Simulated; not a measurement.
## Ni3Si6C: single-point calculation

Ni3Si6C (slab, 10 atoms in the cell), computed with DFT, PBEsol, plane waves, PAW, no spin polarisation.

The structure derives from an entry of the Crystallography Open Database. Figures and captions count atoms from 1; the log counts them from 0 in places.

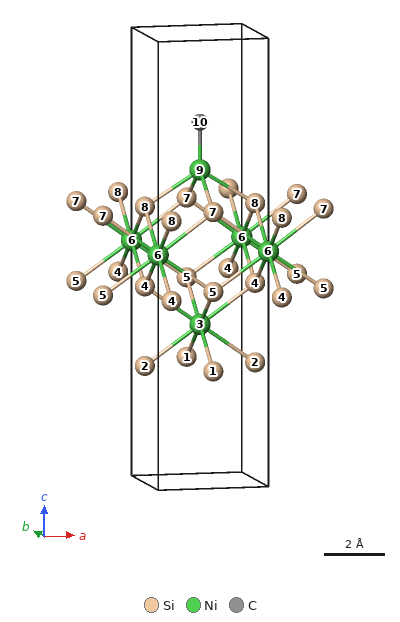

Fig. 1: The structure as given in the input (ball-and-stick view of the cell of the calculation, with the vacuum cut short, seen slightly off an axis; bonded neighbours outside the cell are drawn too; atoms are numbered from 1 in the order of the input). An atom can appear more than once, as a periodic image.

Key numbers:

| quantity | value |
| --- | --- |
| outcome | converged |
| electrons treated | 82 |
| free energy | −21378.1863 eV |
| Fermi energy | 0.810 eV |
| gap on the k-point mesh | none (metallic) |
| largest force (length of the vector) | 1.141 eV/Å |
| hardware | 2 threads of Intel Xeon (Sapphire Rapids), 16 GiB of memory available, shared host |
| wall time | 6.6 s (CPU time 13 s) |
| peak memory | 0.56 GiB |

Settings chosen away from the usual ones: scf.mixing.algorithm set to anderson; scf.mixing.beta set to 0.7; basis.ecutwfc set to 250 eV (from 420). These settings are looser than, or depart from, a standard set-up, so the numbers are not reference values for this system. Warnings of the run: the cutoff is below the recommended one; the density in the vacuum is higher than it should be, so vacuum levels may be off. The run has no spin polarisation, so a magnetic state may lie lower.

The input:
```yaml
crystal:
  lattice:
    - [3.8123023665, 0.0, 0.0]
    - [0.0, 3.8123023665, 0.0]
    - [0.0, 0.0, 25.7392621383]
  atoms:
    - { symbol: Si, position: [0.5, 0.0, 0.3302347967] }
    - { symbol: Si, position: [0.0, 0.5, 0.3302347967] }
    - { symbol: Ni, position: [0.5, 0.5, 0.382600417] }
    - { symbol: Si, position: [0.0, 0.5, 0.4349660373] }
    - { symbol: Si, position: [0.5, 0.0, 0.4349660373] }
    - { symbol: Ni, position: [0.0, 0.0, 0.4858687402] }
    - { symbol: Si, position: [0.5, 0.0, 0.5399667099] }
    - { symbol: Si, position: [0.0, 0.5, 0.5399667099] }
    - { symbol: Ni, position: [0.5, 0.5, 0.5860609916] }
    - { symbol: C, position: [0.5, 0.5, 0.6488583772] }
basis:
  ecutwfc: "250 eV"
kpoints:
  mp_grid: { grid: [8, 8, 1] }
hamiltonian:
  xc: pbesol
scf:
  occupations: { method: gaussian, width: 0.1 }
  mixing: { algorithm: anderson, beta: 0.7 }
output:
  forces: true
  eigenvalues: true
efield:
  axis: 3
  dipole_correction: true
  ramp_width: 0.04
```

Launch command:
```bash
dft run input.yaml --threads 2 --pin off --max-ram 5120MiB --backend cpu --events-out ev --progress --plain --runs-dir out
```

The program's output:
```
Warning: basis.ecutwfc = 250 eV is below the records' recommended 420 eV, and the density's cutoff is lower with it unless basis.ecutrho_ratio is high enough to keep the records' density cutoff: compare with a run at a higher cutoff
Engine: dft, x86_64-unknown-linux-gnu
Pseudopotentials: kind: paw
Pseudopotential: Si, paw, valence charge 4, recommended cutoff 420 eV (normal), Si.paw
Pseudopotential: Ni, paw, valence charge 18, recommended cutoff 420 eV (normal), Ni.paw
Pseudopotential: C, paw, valence charge 4, recommended cutoff 420 eV (normal), C.paw
Functional definition: PBEsol
  exchange = pbesol_x
  correlation = pbesol_c
Crystal: 10 atoms, lattice volume = 374.085 Å³
Basis set: ecut = 250 eV, 3295 PW (Γ), exchange–correlation on 40×40×270 points (8 copies of the dense FFT grid, shifted against one another)
Bands: 51, of which v1, the nominal top of the filled ones, is band 41 counted from 1 (40 counted from 0)
Symmetry: 8 space group operations
Space group: P4mm (ITA 99), of the structure as read, at distance tolerance 7.2e-5 Å
k-points: 15 of 64
Non-local potential: Si, projectors of the file, l = 0: 2, l = 1: 2, l = 2: 2
Non-local potential: Ni, projectors of the file, l = 0: 3, l = 1: 2, l = 2: 3, l = 3: 1
Non-local potential: C, projectors of the file, l = 0: 2, l = 1: 2, l = 2: 1
PAW form: soft (Blöchl's): semilocal exchange-correlation on the pseudo side does not see the compensation charge
PAW frozen core: Si, regenerated for the run's functional, and the local potential with it (the file was generated under x = pbe(κ = 0.804, μ = 0.2195149727645171), c = pbe(β = 0.06672455060314922))
PAW frozen core: Ni, regenerated for the run's functional, and the local potential with it (the file was generated under x = pbe(κ = 0.804, μ = 0.2195149727645171), c = pbe(β = 0.06672455060314922))
PAW frozen core: C, regenerated for the run's functional, and the local potential with it (the file was generated under x = pbe(κ = 0.804, μ = 0.2195149727645171), c = pbe(β = 0.06672455060314922))
PAW one-centre angular grid: Si, 110 points (default); XC on 64 Gauss nodes
PAW one-centre angular grid: Ni, 590 points (default); XC on 64 Gauss nodes
PAW one-centre angular grid: C, 110 points (default); XC on 64 Gauss nodes
Initial density: superposition of atomic densities (neutral atoms: chi_scale 0, normalization atom), corrected by the library's trained network
Initial wavefunctions: pseudopotential atomic-orbital guess
Functional: x = pbesol(κ = 0.804, μ = 0.12345679012345678), c = pbesol(β = 0.046)
SCF iter   1: F=—  HF=-21380.041589 eV  |F-HF|=—  |Δ(HF+E_count)|=         —  Δρ=3.07e-2  dr2=3.32e1  ethr=1.77e-3  p=-0.261 e·Å  D=-1.26e-1 V/Å  ΔV_dip=3.26 eV  dr2_dipole=1.67e1  V_vac-E_F(+/−)=7.13/3.87 eV  ⟨swp⟩=11.6  Hψ=4132  notcnv=0  defer=4
efield: sawtooth ramp at fractional position 0.9695 (placed from the atoms, in the widest stretch of the axis that holds none; the zero of the levels goes with the place), width 0.0400; the density the first Hamiltonian is built on has a dipole p = -0.261 e·Å; the dipole correction subtracts the counter field D = -1.26e-1 V/Å, which shifts the + side's vacuum level by +3.26 eV against the − side's; the planar-averaged density in the ramp window peaks in size at 7.6e-5 e/Å³
preconditioner: auto → LDOS  [insulator: Δε(μ)=0.114 eV  Ē_g=6.957 eV  σ=0.100 eV  W_gap=0.54  n_scr=60 (ndim 8)  ℏωp=14.6 eV  f_vac=0.575  D(μ)=1.84/eV (n_scr^D=6)  ε∞_Penn≈5.4  β=0.7 kept]
SCF iter   2: F=—  HF=-21381.720976 eV  |F-HF|=—  |Δ(HF+E_count)|=    1.68e0  Δρ=8.70e-2  dr2=7.19e1  ethr=1.77e-3  p=0.043 e·Å  D=2.07e-2 V/Å  ΔV_dip=-0.53 eV  dr2_dipole=2.81e1  V_vac-E_F(+/−)=4.90/5.44 eV  ⟨swp⟩=4.1  Hψ=2084  notcnv=0  defer=52  κ⁻¹=1.0e0(r=1)
SCF iter   3: F=—  HF=-21378.300734 eV  |F-HF|=—  |Δ(HF+E_count)|=    3.42e0  Δρ=1.60e-2  dr2=3.13e0  ethr=1.77e-3  p=-0.106 e·Å  D=-5.14e-2 V/Å  ΔV_dip=1.32 eV  dr2_dipole=8.43e-1  V_vac-E_F(+/−)=6.05/4.73 eV  ⟨swp⟩=3.9  Hψ=1765  notcnv=0  defer=44  κ⁻¹=1.6e-2(r=2)
SCF iter   4: F=—  HF=-21378.220361 eV  |F-HF|=—  |Δ(HF+E_count)|=   8.04e-2  Δρ=1.15e-2  dr2=9.19e-1  ethr=1.77e-3  p=-0.092 e·Å  D=-4.45e-2 V/Å  ΔV_dip=1.14 eV  dr2_dipole=2.84e-2  V_vac-E_F(+/−)=5.97/4.83 eV  ⟨swp⟩=2.1  Hψ=933  notcnv=0  defer=40  κ⁻¹=2.3e-3(r=3)
SCF iter   5: F=—  HF=-21378.266469 eV  |F-HF|=—  |Δ(HF+E_count)|=   4.61e-2  Δρ=1.84e-2  dr2=2.00e0  ethr=1.12e-3  p=-0.096 e·Å  D=-4.63e-2 V/Å  ΔV_dip=1.19 eV  dr2_dipole=2.89e-1  V_vac-E_F(+/−)=5.95/4.76 eV  ⟨swp⟩=2.0  Hψ=1192  notcnv=0  defer=42  κ⁻¹=1.1e-3(r=4)
SCF iter   6: F=—  HF=-21378.165777 eV  |F-HF|=—  |Δ(HF+E_count)|=   1.01e-1  Δρ=6.27e-3  dr2=2.04e-1  ethr=1.12e-3  p=-0.089 e·Å  D=-4.32e-2 V/Å  ΔV_dip=1.11 eV  dr2_dipole=2.86e-3  V_vac-E_F(+/−)=5.87/4.76 eV  ⟨swp⟩=2.0  Hψ=955  notcnv=0  defer=43  κ⁻¹=4.6e-4(r=5)
SCF iter   7: F=—  HF=-21378.270653 eV  |F-HF|=—  |Δ(HF+E_count)|=   1.05e-1  Δρ=1.76e-2  dr2=1.99e0  ethr=2.49e-4  p=-0.097 e·Å  D=-4.71e-2 V/Å  ΔV_dip=1.21 eV  dr2_dipole=4.59e-1  V_vac-E_F(+/−)=5.92/4.71 eV  ⟨swp⟩=2.0  Hψ=1183  notcnv=0  defer=43  κ⁻¹=3.3e-4(r=6)
SCF iter   8: F=—  HF=-21378.197267 eV  |F-HF|=—  |Δ(HF+E_count)|=   7.34e-2  Δρ=6.56e-3  dr2=2.72e-1  ethr=2.49e-4  p=-0.088 e·Å  D=-4.24e-2 V/Å  ΔV_dip=1.09 eV  dr2_dipole=5.22e-2  V_vac-E_F(+/−)=5.82/4.73 eV  ⟨swp⟩=2.0  Hψ=1113  notcnv=0  defer=43  κ⁻¹=1.9e-5(r=7)
SCF iter   9: F=—  HF=-21378.215861 eV  |F-HF|=—  |Δ(HF+E_count)|=   1.86e-2  Δρ=1.05e-2  dr2=6.01e-1  ethr=2.49e-4  p=-0.087 e·Å  D=-4.22e-2 V/Å  ΔV_dip=1.09 eV  dr2_dipole=1.09e-1  V_vac-E_F(+/−)=5.83/4.74 eV  ⟨swp⟩=1.1  Hψ=853  notcnv=0  defer=43  κ⁻¹=2.0e-5(r=7)
SCF iter  10: F=—  HF=-21378.184970 eV  |F-HF|=—  |Δ(HF+E_count)|=   3.09e-2  Δρ=1.67e-3  dr2=1.47e-2  ethr=2.49e-4  p=-0.080 e·Å  D=-3.87e-2 V/Å  ΔV_dip=1.00 eV  dr2_dipole=3.22e-3  V_vac-E_F(+/−)=5.73/4.74 eV  ⟨swp⟩=2.1  Hψ=1055  notcnv=0  defer=43  κ⁻¹=2.2e-4(r=7)
SCF iter  11: F=—  HF=-21378.185803 eV  |F-HF|=—  |Δ(HF+E_count)|=   8.33e-4  Δρ=8.60e-4  dr2=3.15e-3  ethr=1.79e-5  p=-0.077 e·Å  D=-3.72e-2 V/Å  ΔV_dip=0.96 eV  dr2_dipole=3.57e-4  V_vac-E_F(+/−)=5.71/4.75 eV  ⟨swp⟩=2.2  Hψ=1067  notcnv=0  defer=43  κ⁻¹=1.8e-4(r=7)
SCF iter  12: F=—  HF=-21378.186094 eV  |F-HF|=—  |Δ(HF+E_count)|=   2.91e-4  Δρ=1.48e-4  dr2=8.86e-5  ethr=3.84e-6  p=-0.076 e·Å  D=-3.68e-2 V/Å  ΔV_dip=0.95 eV  dr2_dipole=7.70e-6  V_vac-E_F(+/−)=5.70/4.75 eV  ⟨swp⟩=2.3  Hψ=999  notcnv=0  defer=43  κ⁻¹=3.1e-5(r=7)
SCF iter  13: F=—  HF=-21378.186290 eV  |F-HF|=—  |Δ(HF+E_count)|=   1.96e-4  Δρ=5.31e-5  dr2=1.09e-5  ethr=1.08e-7  p=-0.076 e·Å  D=-3.68e-2 V/Å  ΔV_dip=0.95 eV  dr2_dipole=7.86e-7  V_vac-E_F(+/−)=5.70/4.75 eV  ⟨swp⟩=2.2  Hψ=1178  notcnv=0  defer=43  κ⁻¹=5.0e-6(r=7)
SCF iter  14: F=—  HF=-21378.186294 eV  |F-HF|=—  |Δ(HF+E_count)|=   4.27e-6  Δρ=1.89e-5  dr2=1.64e-6  ethr=1.33e-8  p=-0.076 e·Å  D=-3.68e-2 V/Å  ΔV_dip=0.95 eV  dr2_dipole=2.73e-8  V_vac-E_F(+/−)=5.70/4.75 eV  ⟨swp⟩=2.1  Hψ=1101  notcnv=0  defer=43  κ⁻¹=3.2e-7(r=7)
SCF iter  15: F=—  HF=-21378.186290 eV  |F-HF|=—  |Δ(HF+E_count)|=   3.93e-6  Δρ=1.31e-5  dr2=6.68e-7  ethr=2.00e-9  p=-0.076 e·Å  D=-3.68e-2 V/Å  ΔV_dip=0.95 eV  dr2_dipole=2.51e-8  V_vac-E_F(+/−)=5.69/4.75 eV  ⟨swp⟩=3.3  Hψ=1617  notcnv=0  defer=43  κ⁻¹=1.3e-7(r=7)
SCF iter  16: F=—  HF=-21378.186292 eV  |F-HF|=—  |Δ(HF+E_count)|=   1.86e-6  Δρ=5.54e-6  dr2=1.04e-7  ethr=8.14e-10  p=-0.076 e·Å  D=-3.68e-2 V/Å  ΔV_dip=0.95 eV  dr2_dipole=2.72e-11  V_vac-E_F(+/−)=5.69/4.75 eV  ⟨swp⟩=2.8  Hψ=1472  notcnv=0  defer=43  κ⁻¹=1.3e-7(r=7)
SCF iter  17: F=-21378.186293 eV  HF=-21378.186293 eV  |F-HF|=6.71e-7  |Δ(HF+E_count)|=   9.34e-7  Δρ=1.37e-6  dr2=6.38e-9  ethr=1.22e-10  p=-0.076 e·Å  D=-3.68e-2 V/Å  ΔV_dip=0.95 eV  dr2_dipole=1.25e-10  V_vac-E_F(+/−)=5.69/4.75 eV  ⟨swp⟩=17.2  Hψ=4055  notcnv=0
WARN: efield: at this solve's end the planar-averaged density reaches 7.36e-5 e/Å³ inside the ramp window [0.9307, 0.0484] (bound 1e-5 e/Å³), and -6.14e-5 e/Å³ on another of its planes; by the running means of the window's planes the mean density over a ramp is at most 2.00e-5 e/Å³, which is held to the bound (the quickstart, § The vacuum guard, A window that rings); the window's nearer edge stands 7.25 Å from this solve's nearest atom along the axis. Its work functions, free energy, forces, stress, dipole, levels and responses can be off, and this figure does not tell by how much. A short vacuum, a low `basis.ecutwfc` or `basis.ecutrho_ratio` and negative occupations (`scf.occupations.method`) can put density there. See the manual's quickstart, § The vacuum guard
SCF 1 converged in 17 iterations: F = -21378.186293 eV  dr2 = 6.38e-9
  greatest PAW one-centre occupation: 1.010 electrons in one spin orbital (limit 2), on the Ni atom at site 2 (counted from 0), in its partial waves of l = 1
```

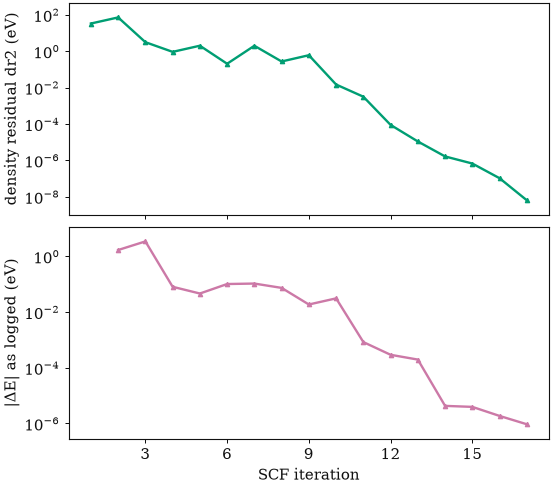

Fig. 2: Convergence of the self-consistent field: density residual dr2 and size of the energy change against the SCF iteration. The residual falls unevenly and jumps up by a factor of two or more 4 times on the way down.

```
SCF converged after 17 iterations
Stability not checked: this state was not tested for a lower state beside it, because the mixer in use, unlike msr1, does not test its closes by its own steps (another_mixer; see scf.mixing.algorithm and scf.lower_state_search)
Free energy (F): -21378.186293 eV
Harris-Foulkes:  -21378.186293 eV  (|F-HF|=6.71e-7)
Internal energy: -21378.140998 eV  (E = F + TS)
E sigma→0 (E₀):  -21378.163646 eV
Entropy (-TS):   -0.045295 eV (-4.529 meV/atom)
Fermi energy:    0.810277 eV
Dipole field:    D = -0.036823 V/Å  (p = -0.076125 e·Å, saw-weighted, corrected)
Work function:   Φ+ = 5.6942 eV   Φ− = 4.7470 eV
Levels:          The Fermi level and band energies are counted from a zero that moves with the ramp; work functions are not
Vacuum region:   at the solve's end the planar-averaged density reaches 7.36e-5 e/Å³ inside the ramp window [0.9307, 0.0484] (bound 1e-5 e/Å³), and -6.14e-5 e/Å³ on another of its planes; by the running means of the window's planes the mean density over a ramp is at most 2.00e-5 e/Å³, which is held to the bound (the quickstart, § The vacuum guard, A window that rings)
--- Per-component energies (eV) ---
  E_band       = -2009.602159
  E_kinetic    = 1205.620700
  E_local      = -96674.482414  (includes V_loc(G=0)·N_el)
  E_nonlocal   = 2146.727590
  E_hartree    = 46858.071777
  E_xc         = -634.158860
  E_vxc        = -674.640667  (∫ρ·V_xc dr)
  E_paw        = -7934.851491  (= ΣΔE_a)
  E_vpaw       = -1728.053228  (= ΣTr[D̂ρ^β])
  E_aug_tail   = -0.030544  (compensation charges beyond the density's cutoff)
  E_efield     = 0.001402  (sawtooth field / dipole correction)
  E_vefield    = -0.873439  (∫n·V_field dr)
  E_ewald      = 33654.158510
  E_core_change = 0.802331  (= ΣΔE_core)
  E_smearing   = -0.045295  (= −TS)
  E_closure    = 0.000000  (closes the sum)
  Σ components = -21378.186293   (vs F -21378.186293, Δ=0.00e0)
--- Forces (eV/Å), atoms counted from 1 ---
  atom   1  Si     0.00000000     0.00000000    -0.30142465
  atom   2  Si    -0.00000000     0.00000000    -0.30142465
  atom   3  Ni     0.00000000     0.00000000     0.88930712
  atom   4  Si     0.00000000     0.00000000    -0.24228082
  atom   5  Si     0.00000000     0.00000000    -0.24228082
  atom   6  Ni    -0.00000000     0.00000000     0.04337569
  atom   7  Si    -0.00000000     0.00000000    -0.06071480
  atom   8  Si    -0.00000000     0.00000000    -0.06071480
  atom   9  Ni    -0.00000000     0.00000000    -0.86490329
  atom  10  C      0.00000000     0.00000000     1.14112397
  max |Σ_I F_I| component: 6.29e-5 eV/Å
--- Band table (eV; the first three rows and the last of 15) ---
  k-point 0: bands = ["-104.3988", "-103.7857", "-103.6263", "-65.3556", "-64.4379", "-64.4379", "-64.1791", "-64.1347", "-64.1347", "-64.0301", "-64.0301", "-63.9271", "-12.4485", "-11.1420", "-9.6137", "-8.9317", "-5.9117", "-5.5592", "-4.9560", "-4.4196", "-4.4196", "-4.0391", "-4.0391", "-3.7969", "-3.6222", "-3.1561", "-3.1561", "-2.9298", "-2.4710", "-2.4710", "-2.4247", "-2.2295", "-2.1969", "-2.0892", "-1.2109", "-0.8198", "-0.8198", "0.1806", "0.6512", "0.6584", "0.9169", "1.0053", "1.0053", "2.3906", "2.4289", "2.4289", "2.6465", "3.5598", "3.5739", "4.0149", "5.1346"]
  k-point 1: bands = ["-104.3986", "-103.7854", "-103.6260", "-65.3520", "-64.4414", "-64.4376", "-64.1756", "-64.1384", "-64.1346", "-64.0332", "-64.0299", "-63.9237", "-12.2949", "-10.9979", "-9.5245", "-8.8582", "-6.3483", "-5.4333", "-5.3744", "-4.4850", "-4.3737", "-4.0949", "-3.9920", "-3.7696", "-3.5243", "-3.3212", "-3.1629", "-2.8836", "-2.8511", "-2.5809", "-2.4579", "-2.2404", "-1.9817", "-1.9090", "-1.5629", "-0.9760", "-0.7370", "-0.2555", "0.7120", "0.8679", "1.0273", "1.1786", "1.3747", "1.8142", "2.4554", "2.7270", "3.1517", "3.2719", "4.0743", "4.6504", "4.8622"]
  k-point 2: bands = ["-104.3996", "-103.7862", "-103.6268", "-65.3516", "-64.4629", "-64.4501", "-64.1751", "-64.1586", "-64.1465", "-64.0535", "-64.0414", "-63.9234", "-11.8384", "-10.5778", "-9.3323", "-8.5925", "-7.4569", "-6.3543", "-5.1663", "-5.0521", "-4.2537", "-3.9332", "-3.8662", "-3.7489", "-3.5367", "-3.4415", "-3.2004", "-2.9779", "-2.7338", "-2.7015", "-2.5885", "-2.3212", "-2.2363", "-1.7964", "-1.4793", "-1.2210", "-0.7888", "-0.5084", "0.2647", "0.8739", "1.0317", "1.3772", "1.6314", "1.8481", "2.2596", "2.5018", "3.3712", "3.3927", "4.1072", "4.4639", "4.4937"]
  k-point 14: bands = ["-104.3992", "-103.7858", "-103.6264", "-65.3485", "-64.4580", "-64.4580", "-64.1722", "-64.1550", "-64.1550", "-64.0475", "-64.0475", "-63.9205", "-9.1692", "-8.4794", "-8.4794", "-7.3801", "-7.3801", "-6.6349", "-6.6167", "-6.1837", "-6.1837", "-5.4738", "-5.1862", "-3.9845", "-3.5937", "-3.4777", "-3.4777", "-3.1198", "-2.7504", "-2.7504", "-2.6778", "-2.6067", "-2.5279", "-2.2297", "-2.0654", "-2.0296", "-2.0296", "-1.8761", "-1.8011", "-1.3219", "-0.8530", "-0.8530", "0.7972", "1.5350", "1.5350", "2.8916", "2.8916", "3.4703", "3.5046", "5.5356", "5.9432"]
```
